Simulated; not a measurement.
# Density of states of HfNCl monolayer stretched by 2 %

HfNCl monolayer stretched by 2 %, with a = 3.636 Å in the plane. Calculated with the PBEsol functional (a plane-wave cutoff of 420 eV and 12 × 12 × 1 k-points). The curves are smoothed (Gaussian, σ = 0.1 eV). Zero is the top of the valence band.

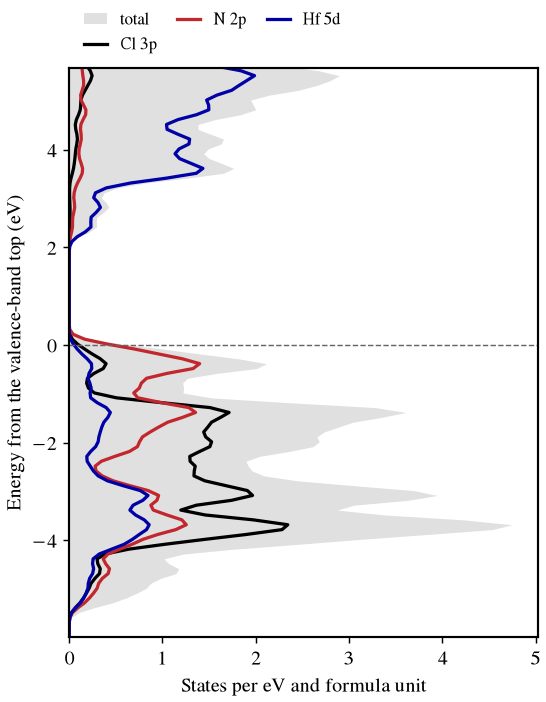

At the top of the valence band, within 1 eV of its edge, the states are mostly N 2p (66 %) with Cl 3p (17 %) and Hf 5d (13 %). A gap of 2.3 eV follows; the lowest empty states (up to 1.5 eV above the edge) are mostly Hf 5d (80 %) with N 2p (10 %). The upper valence band spans 5.4 eV and holds 12 electrons per formula unit.

PBEsol as a rule gives too small a gap. Spin–orbit coupling is left out; with Hf it would split and shift some states.

Cost of the run (SCF, states at listed k-points and DOS, PBEsol, HfNCl, 6 atoms, k-mesh 12×12×1, cutoff 420 eV): 8.7 s of wall time on 4 threads of Arm Neoverse V2, shared host.
